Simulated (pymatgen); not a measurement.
# LiCu₂O₂: X-ray powder diffraction

LiCu₂O₂ is orthorhombic, space group Pnma (No. 62). This is a computed pattern, not a measured one: kinematic X-ray intensities for Cu Kα₁ radiation (1.5406 Å) from 10° to 45°, with B factors of 1.3 to 1.6 Å² and neutral spherical atoms. Lines under 1 % of the strongest are left out.

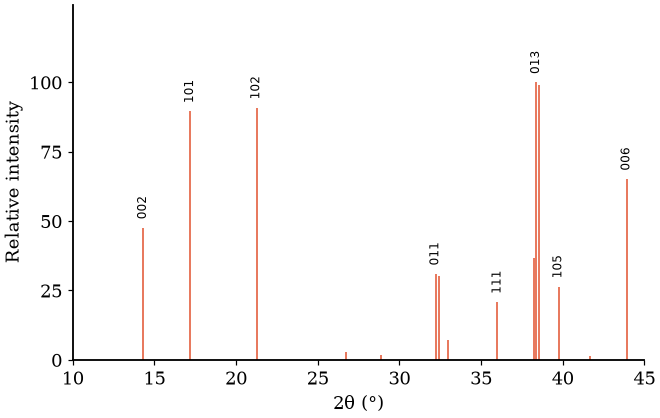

**Which spacing of lattice planes gives the strongest line?** d = λ / (2 sin θ) = 1.5406 / (2 × sin 19.195°) = 2.343 Å; the planes are (013).

**Where would the line at 43.92° stand with Co Kα radiation (1.79026 Å)?** The spacing stays at 2.060 Å, so sin θ = 1.79026 / (2 × 2.060) = 0.4345 and 2θ = 51.5°.

Run time: 1.2 s on 1 thread of Arm Neoverse V2, shared host (pymatgen, X-ray powder pattern, LiCu2O2).
